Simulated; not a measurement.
# MgCl₂: projected density of states

MgCl₂, orthorhombic, space group Pmma (No. 51), a = 6.321 Å, b = 3.669 Å and c = 6.510 Å. Calculated with the LDA functional (a plane-wave cutoff of 420 eV and 4 × 8 × 4 k-points); the density of states was taken on 6 × 12 × 6 k-points. The curves are smoothed (Gaussian, σ = 0.1 eV). Zero is the top of the valence band. Much of the empty weight without a curve is what the projection leaves unassigned; the run counts them as Mg 3p, though other empty shells have a part in them.

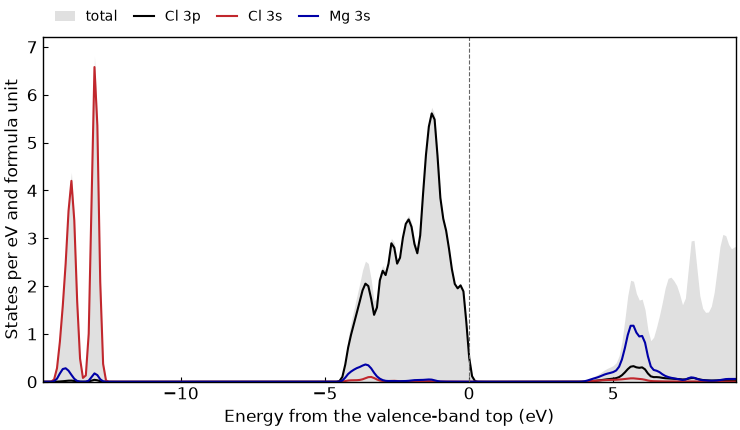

## Read from the plot

1. Which shell gives the states between −14.2 and −13.6 eV, and how many electrons per formula unit do they hold?
2. Where in the plot is the highest peak of filled states, and what makes it?
3. What are the highest filled states made of?

## Answers

1. Almost purely Cl 3s (93 %); 2 electrons.
2. Near −13.0 eV; almost purely Cl 3s (97 %).
3. Cl 3p alone, counted over the uppermost 1 eV.

LDA as a rule gives too small a gap. MgCl₂ normally takes another structure (R3̄m).

Measured cost: 4.9 s on 4 threads of Intel Xeon 6975P-C (Granite Rapids), shared host (SCF, fields at the nuclei and DOS, LDA, MgCl2, 6 atoms, k-mesh 4×8×4, cutoff 420 eV, dense mesh 6×12×6).
